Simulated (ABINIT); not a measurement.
Hubbard response calculation, with input and output: BaFeO₃ (part 1 of 4)

System: BaFeO₃ (Pm-3m, 5 atoms in the cell).
Method: Kohn-Sham DFT of a periodic cell, LDA, DFT+U, JTH PAW LDA v2.0, spin-polarised (ABINIT 10.8.3).

The structure derives from an entry of the Crystallography Open Database.

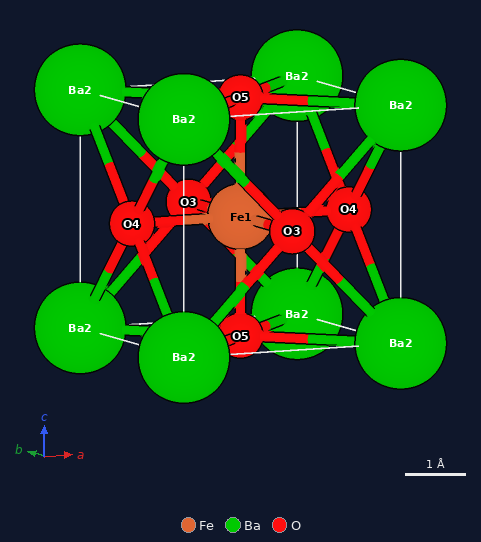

The input geometry (ball-and-stick view of the cell of the calculation, seen at an oblique angle; atoms are numbered from 1 in the order of the input). An atom can appear more than once, as a periodic image.

Input:
```
# Datasets
ndtset 3

# Pseudopotentials
pp_dirpath "./"
pseudos "Fe.LDA_PW-JTH.xml, Ba.LDA_PW-JTH.xml, O.LDA_PW-JTH.xml"

# Structure
acell 7.596699021 7.596699021 7.596699021
rprim
     1.0000000000     0.0000000000     0.0000000000
     0.0000000000     1.0000000000     0.0000000000
     0.0000000000     0.0000000000     1.0000000000
ntypat 3
znucl 26 56 8
natom 5
typat 1 2 3 3 3
xred
            1/2            1/2            1/2
            0.0            0.0            0.0
            1/2            0.0            1/2
            0.0            1/2            1/2
            1/2            1/2            0.0

# Plane-wave basis
ecut 598.650497 eV
pawecutdg 44.0

# k points
kptopt 2
ngkpt 4 4 4
nshiftk 1
shiftk 0.0 0.0 0.0

# Exchange and correlation
ixc 7

# Bands and occupations
nband 28
occopt 3
tsmear 0.00183747

# Spin
nsppol 2
spinat
     0.0000000000     0.0000000000     3.0000000000
     0.0000000000     0.0000000000     0.0000000000
     0.0000000000     0.0000000000     0.0000000000
     0.0000000000     0.0000000000     0.0000000000
     0.0000000000     0.0000000000     0.0000000000
nsym 1

# DFT+U
usepawu 1
lpawu 2 -1 -1
upawu 2.0 0.0 0.0 eV
jpawu 0.0 0.0 0.0 eV
dmatpuopt 3

# SCF cycle
nstep 120
tolvrs 1.0e-9

# Output
prteig 0
prtebands 0
prtden 0
prtwf 0

# Linear response
irdwfk 1
macro_uj 1
pawujat 1
pawujv1 -0.1 eV
pawujv2 0.05 eV
pawujv3 0.1 eV
```

File gs.abi:
```
# Pseudopotentials
pp_dirpath "./"
pseudos "Fe.LDA_PW-JTH.xml, Ba.LDA_PW-JTH.xml, O.LDA_PW-JTH.xml"

# Structure
acell 7.596699021 7.596699021 7.596699021
rprim
     1.0000000000     0.0000000000     0.0000000000
     0.0000000000     1.0000000000     0.0000000000
     0.0000000000     0.0000000000     1.0000000000
ntypat 3
znucl 26 56 8
natom 5
typat 1 2 3 3 3
xred
            1/2            1/2            1/2
            0.0            0.0            0.0
            1/2            0.0            1/2
            0.0            1/2            1/2
            1/2            1/2            0.0

# Plane-wave basis
ecut 598.650497 eV
pawecutdg 44.0

# k points
kptopt 2
ngkpt 4 4 4
nshiftk 1
shiftk 0.0 0.0 0.0

# Exchange and correlation
ixc 7

# Bands and occupations
nband 28
occopt 3
tsmear 0.00183747

# Spin
nsppol 2
spinat
     0.0000000000     0.0000000000     3.0000000000
     0.0000000000     0.0000000000     0.0000000000
     0.0000000000     0.0000000000     0.0000000000
     0.0000000000     0.0000000000     0.0000000000
     0.0000000000     0.0000000000     0.0000000000
nsym 1

# DFT+U
usepawu 1
lpawu 2 -1 -1
upawu 2.0 0.0 0.0 eV
jpawu 0.0 0.0 0.0 eV
dmatpuopt 3

# SCF cycle
nstep 120
tolvrs 1.0e-9

# Output
prteig 0
prtebands 0
prtden 0
```

Launched with:
```bash
abinit gs.abi > log 2>&1
ln -s gso_WFK runi_DS1_WFK
ln -s gso_WFK runi_DS2_WFK
ln -s gso_WFK runi_DS3_WFK
abinit run.abi > log 2>&1
lruj runo_DS1_LRUJ.nc runo_DS2_LRUJ.nc runo_DS3_LRUJ.nc > lruj.log 2>&1
```

Log:
```
.Version 10.8.3 of ABINIT
 DATASET    1 : space group P1 (#  1); Bravais aP (primitive triclinic)
================================================================================
 Values of the parameters that define the memory need for DATASET  1.
     intxc =       0    ionmov =       0      iscf =      17    lmnmax =      18
     lnmax =       6     mgfft =      36  mpssoang =       3    mqgrid =    3001
     natom =       5  nloc_mem =       2    nspden =       2   nspinor =       1
    nsppol =       2      nsym =       1    n1xccc =       1    ntypat =       3
    occopt =       3   xclevel =       1
       mpw =        2176          nfft =       46656          nkpt =          36
 PAW method is used; the additional fine FFT grid is defined by:
   mgfftf=        48    nfftf =    110592
================================================================================
================================================================================

 DATASET    2 : space group P1 (#  1); Bravais aP (primitive triclinic)
================================================================================
 Values of the parameters that define the memory need for DATASET  2.
     intxc =       0    ionmov =       0      iscf =      17    lmnmax =      18
     lnmax =       6     mgfft =      36  mpssoang =       3    mqgrid =    3001
     natom =       5  nloc_mem =       2    nspden =       2   nspinor =       1
    nsppol =       2      nsym =       1    n1xccc =       1    ntypat =       3
    occopt =       3   xclevel =       1
       mpw =        2176          nfft =       46656          nkpt =          36
 PAW method is used; the additional fine FFT grid is defined by:
   mgfftf=        48    nfftf =    110592
================================================================================
================================================================================

 DATASET    3 : space group P1 (#  1); Bravais aP (primitive triclinic)
================================================================================
 Values of the parameters that define the memory need for DATASET  3.
     intxc =       0    ionmov =       0      iscf =      17    lmnmax =      18
     lnmax =       6     mgfft =      36  mpssoang =       3    mqgrid =    3001
     natom =       5  nloc_mem =       2    nspden =       2   nspinor =       1
    nsppol =       2      nsym =       1    n1xccc =       1    ntypat =       3
    occopt =       3   xclevel =       1
       mpw =        2176          nfft =       46656          nkpt =          36
 PAW method is used; the additional fine FFT grid is defined by:
   mgfftf=        48    nfftf =    110592
================================================================================
================================================================================

--------------------------------------------------------------------------------
------------- Echo of variables that govern the present computation ------------
--------------------------------------------------------------------------------
 -outvars: echo values of preprocessed input variables --------
            acell      7.5966990210E+00  7.5966990210E+00  7.5966990210E+00 Bohr
              amu      5.58470000E+01  1.37327000E+02  1.59994000E+01
         atvshift1      -0.00367   -0.00367   -0.00367   -0.00367   -0.00367
                        -0.00367   -0.00367   -0.00367   -0.00367   -0.00367
                         0.00000    0.00000    0.00000    0.00000    0.00000
                         0.00000    0.00000    0.00000    0.00000    0.00000
                         0.00000    0.00000    0.00000    0.00000    0.00000
                         0.00000    0.00000    0.00000    0.00000    0.00000
                         0.00000    0.00000    0.00000    0.00000    0.00000
                         0.00000    0.00000    0.00000    0.00000    0.00000
                         0.00000    0.00000    0.00000    0.00000    0.00000
                         0.00000    0.00000    0.00000    0.00000    0.00000
         atvshift2       0.00184    0.00184    0.00184    0.00184    0.00184
                         0.00184    0.00184    0.00184    0.00184    0.00184
                         0.00000    0.00000    0.00000    0.00000    0.00000
                         0.00000    0.00000    0.00000    0.00000    0.00000
                         0.00000    0.00000    0.00000    0.00000    0.00000
                         0.00000    0.00000    0.00000    0.00000    0.00000
                         0.00000    0.00000    0.00000    0.00000    0.00000
                         0.00000    0.00000    0.00000    0.00000    0.00000
                         0.00000    0.00000    0.00000    0.00000    0.00000
                         0.00000    0.00000    0.00000    0.00000    0.00000
         atvshift3       0.00367    0.00367    0.00367    0.00367    0.00367
                         0.00367    0.00367    0.00367    0.00367    0.00367
                         0.00000    0.00000    0.00000    0.00000    0.00000
                         0.00000    0.00000    0.00000    0.00000    0.00000
                         0.00000    0.00000    0.00000    0.00000    0.00000
                         0.00000    0.00000    0.00000    0.00000    0.00000
                         0.00000    0.00000    0.00000    0.00000    0.00000
                         0.00000    0.00000    0.00000    0.00000    0.00000
                         0.00000    0.00000    0.00000    0.00000    0.00000
                         0.00000    0.00000    0.00000    0.00000    0.00000
           diemix      4.50000000E-01
        dmatpuopt           3
             ecut      2.20000000E+01 Hartree
           irdwfk           1
              ixc           7
           jdtset        1    2    3
           kptopt           2
         kptrlatt        4    0    0      0    4    0      0    0    4
          kptrlen      3.03867961E+01
            lpawu           2      -1      -1
         macro_uj        1
            natom           5
            nband          28
        natvshift        5
           ndtset           3
            ngfft          36      36      36
          ngfftdg          48      48      48
             nkpt          36
           nspden           2
           nsppol           2
            nstep         120
             nsym           1
           ntypat           3
           occopt           3
        pawecutdg      4.40000000E+01 Hartree
           pawujv1    -3.6749322176E-03 Hartree
           pawujv2     1.8374661088E-03 Hartree
           pawujv3     3.6749322176E-03 Hartree
           prtden           0
        prtebands           0
           prteig           0
            prtwf           0
          spgroup           1
           spinat      0.0000000000E+00  0.0000000000E+00  3.0000000000E+00
                       0.0000000000E+00  0.0000000000E+00  0.0000000000E+00
                       0.0000000000E+00  0.0000000000E+00  0.0000000000E+00
                       0.0000000000E+00  0.0000000000E+00  0.0000000000E+00
                       0.0000000000E+00  0.0000000000E+00  0.0000000000E+00
           tolvrs      1.00000000E-09
           tsmear      1.83747000E-03 Hartree
            typat      1  2  3  3  3
            upawu      7.34986444E-02  0.00000000E+00  0.00000000E+00 Hartree
          usepawu           1
           useylm           1
           xangst      2.0099999986E+00  2.0099999986E+00  2.0099999986E+00
                       0.0000000000E+00  0.0000000000E+00  0.0000000000E+00
                       2.0099999986E+00  0.0000000000E+00  2.0099999986E+00
                       0.0000000000E+00  2.0099999986E+00  2.0099999986E+00
                       2.0099999986E+00  2.0099999986E+00  0.0000000000E+00
            xcart      3.7983495105E+00  3.7983495105E+00  3.7983495105E+00
                       0.0000000000E+00  0.0000000000E+00  0.0000000000E+00
                       3.7983495105E+00  0.0000000000E+00  3.7983495105E+00
                       0.0000000000E+00  3.7983495105E+00  3.7983495105E+00
                       3.7983495105E+00  3.7983495105E+00  0.0000000000E+00
             xred      5.0000000000E-01  5.0000000000E-01  5.0000000000E-01
                       0.0000000000E+00  0.0000000000E+00  0.0000000000E+00
                       5.0000000000E-01  0.0000000000E+00  5.0000000000E-01
                       0.0000000000E+00  5.0000000000E-01  5.0000000000E-01
                       5.0000000000E-01  5.0000000000E-01  0.0000000000E+00
            znucl       26.00000   56.00000    8.00000

================================================================================

 chkinp: Checking input parameters for consistency, jdtset=   1.

 chkinp: Checking input parameters for consistency, jdtset=   2.

 chkinp: Checking input parameters for consistency, jdtset=   3.

================================================================================
== DATASET  1 ==================================================================

--- !DatasetInfo
iteration_state: {dtset: 1, }
dimensions: {natom: 5, nkpt: 36, mband: 28, nsppol: 2, nspinor: 1, nspden: 2, mpw: 2176, }
cutoff_energies: {ecut:  22.0, pawecutdg:  44.0, }
electrons: {nelect:   4.40000000E+01, charge:   0.00000000E+00, occopt:   3.00000000E+00, tsmear:   1.83747000E-03, }
meta: {optdriver: 0, ionmov: 0, optcell: 0, iscf: 17, paral_kgb: 0, }
...

 Exchange-correlation functional for the present dataset will be:
  LDA: Perdew-Wang 92 LSD fit to Ceperley-Alder data - ixc=7
  J.P.Perdew and Y.Wang, PRB 45, 13244 (1992)

 Real(R)+Recip(G) space primitive vectors, cartesian coordinates (Bohr,Bohr^-1):
 R(1)=  7.5966990  0.0000000  0.0000000  G(1)=  0.1316361  0.0000000  0.0000000
 R(2)=  0.0000000  7.5966990  0.0000000  G(2)=  0.0000000  0.1316361  0.0000000
 R(3)=  0.0000000  0.0000000  7.5966990  G(3)=  0.0000000  0.0000000  0.1316361
 Unit cell volume ucvol=  4.3840425E+02 bohr^3
 Angles (23,13,12)=  9.00000000E+01  9.00000000E+01  9.00000000E+01 degrees

 Coarse grid specifications (used for wave-functions):

 getcut: wavevector=  0.0000  0.0000  0.0000  ngfft=  36  36  36
         ecut(hartree)=     22.000   => boxcut(ratio)=   2.24440

 getcut : COMMENT -
  Note that boxcut > 2.2 ; recall that boxcut=Gcut(box)/Gcut(sphere) = 2
  is sufficient for exact treatment of convolution.
  Such a large boxcut is a waste : you could raise ecut
  e.g. ecut=   27.705432 Hartrees makes boxcut=2

 Fine grid specifications (used for densities):

 getcut: wavevector=  0.0000  0.0000  0.0000  ngfft=  48  48  48
         ecut(hartree)=     44.000   => boxcut(ratio)=   2.11604

--- Pseudopotential description ------------------------------------------------
- pspini: atom type   1  psp file is ./Fe.LDA_PW-JTH.xml
 Pseudopotential format is: paw10
 basis_size (lnmax)=  6 (lmn_size= 18), orbitals=   0   0   1   1   2   2
 Spheres core radius: rc_sph= 2.11531574
 Shapefunction is SIN type: shapef(r)=[sin(pi*r/rshp)/(pi*r/rshp)]**2
 Radius for shape functions =  1.80687083
 Compensation charge density is not taken into account in XC energy/potential

- pspini: atom type   2  psp file is ./Ba.LDA_PW-JTH.xml
 Pseudopotential format is: paw10
 basis_size (lnmax)=  6 (lmn_size= 18), orbitals=   0   0   1   1   2   2
 Spheres core radius: rc_sph= 2.31518568
 Shapefunction is SIN type: shapef(r)=[sin(pi*r/rshp)/(pi*r/rshp)]**2
 Radius for shape functions =  1.90897922
 Compensation charge density is not taken into account in XC energy/potential

- pspini: atom type   3  psp file is ./O.LDA_PW-JTH.xml
 Pseudopotential format is: paw10
 basis_size (lnmax)=  4 (lmn_size=  8), orbitals=   0   0   1   1
 Spheres core radius: rc_sph= 1.41465230
 Shapefunction is SIN type: shapef(r)=[sin(pi*r/rshp)/(pi*r/rshp)]**2
 Radius for shape functions =  1.20231231
 Compensation charge density is not taken into account in XC energy/potential

   4.67838401E+03                                ecore*ucvol(ha*bohr**3)
--------------------------------------------------------------------------------

-inwffil : will read wavefunctions from disk file runi_DS1_WFK

 ******************************************
 DFT+U Method used: FLL
 ******************************************

================================================================================

--- !BeginCycle
iteration_state: {dtset: 1, }
solver: {iscf: 17, nstep: 120, nline: 4, wfoptalg: 10, }
tolerances: {tolvrs: 1.00E-09, }
...

     iter   Etot(hartree)      deltaE(h)  residm     nres2   difmagsph maxmagsph
 ETOT  1  -199.06681468853    -1.991E+02 3.275E-05 5.164E-02 3.243E+00 3.243E+00
 ETOT  2  -199.06702286693    -2.082E-04 4.010E-05 2.406E-01 7.156E-02 3.315E+00
 ETOT  3  -199.06673233723     2.905E-04 9.010E-05 1.963E-03 5.472E-02 3.260E+00
 ETOT  4  -199.06674719765    -1.486E-05 2.934E-05 7.133E-04 2.126E-03 3.262E+00
 ETOT  5  -199.06674738341    -1.858E-07 3.251E-05 7.724E-04 1.673E-04 3.263E+00
 ETOT  6  -199.06675000692    -2.624E-06 2.555E-05 3.336E-03 4.905E-03 3.267E+00
 ETOT  7  -199.06675361727    -3.610E-06 2.796E-05 6.898E-03 1.650E-03 3.269E+00
 ETOT  8  -199.06675324035     3.769E-07 2.126E-05 6.349E-03 3.597E-04 3.269E+00
 ETOT  9  -199.06675464203    -1.402E-06 2.382E-05 7.574E-03 8.604E-04 3.270E+00
 ETOT 10  -199.06674628950     8.353E-06 1.868E-05 1.125E-04 8.239E-03 3.261E+00
 ETOT 11  -199.06674670035    -4.108E-07 1.929E-05 2.543E-04 8.783E-04 3.262E+00
 ETOT 12  -199.06674650686     1.935E-07 1.522E-05 7.758E-06 1.646E-03 3.261E+00
 ETOT 13  -199.06674651863    -1.177E-08 1.898E-05 1.705E-06 3.073E-05 3.261E+00
 ETOT 14  -199.06674653517    -1.654E-08 1.402E-05 4.543E-06 7.662E-05 3.261E+00
 ETOT 15  -199.06674652808     7.097E-09 1.836E-05 5.501E-07 1.296E-04 3.261E+00
 ETOT 16  -199.06674652820    -1.256E-10 1.358E-05 7.385E-08 3.601E-05 3.261E+00
 ETOT 17  -199.06674652824    -3.584E-11 1.772E-05 1.428E-08 1.249E-05 3.261E+00
 ETOT 18  -199.06674652825    -1.441E-11 1.310E-05 2.507E-09 4.563E-06 3.261E+00
 ETOT 19  -199.06674652826    -8.527E-12 1.779E-05 9.571E-10 2.735E-06 3.261E+00

 At SCF step   19       nres2   =  9.57E-10 < tolvrs=  1.00E-09 =>converged.

 Cartesian components of stress tensor (hartree/bohr^3)
  sigma(1 1)=  5.39099093E-04  sigma(3 2)= -7.41779466E-12
  sigma(2 2)=  5.39099044E-04  sigma(3 1)=  2.35421044E-12
  sigma(3 3)=  5.39099440E-04  sigma(2 1)=  1.50603448E-11
```

The ABINIT run behind this (5 atoms in its input) took 9.8 min on one thread of Intel Xeon 6975P-C (Granite Rapids). The host was shared with other jobs.
